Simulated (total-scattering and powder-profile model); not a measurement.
# G(r) of Na₃CrCl₆ with X-rays and with neutrons

Na₃CrCl₆, trigonal, space group P3̄1c (No. 163), a = 6.783 Å and c = 11.974 Å (computed by DFT). Both functions were computed from this structure, cut at Q = 18 Å⁻¹.

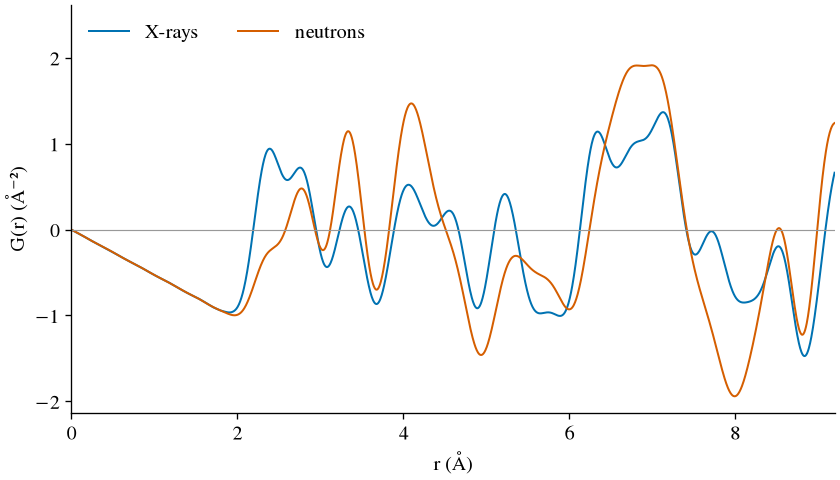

Every pair of atoms contributes at the same distance to both curves, but not with the same weight, since it counts by the product of what both atoms scatter. Cr–Cl pairs, nearest at 2.37 Å, have a weight of 1.61 with X-rays and 0.67 with neutrons (1 would be a pair of average scatterers). X-rays weigh atoms by their electrons (Cr 24, Cl 17 and Na 11), neutrons by nuclear scattering lengths (Cr 3.6 fm, Cl 9.6 fm and Na 3.6 fm). The run says nothing on whether this crystal structure is the stable one.
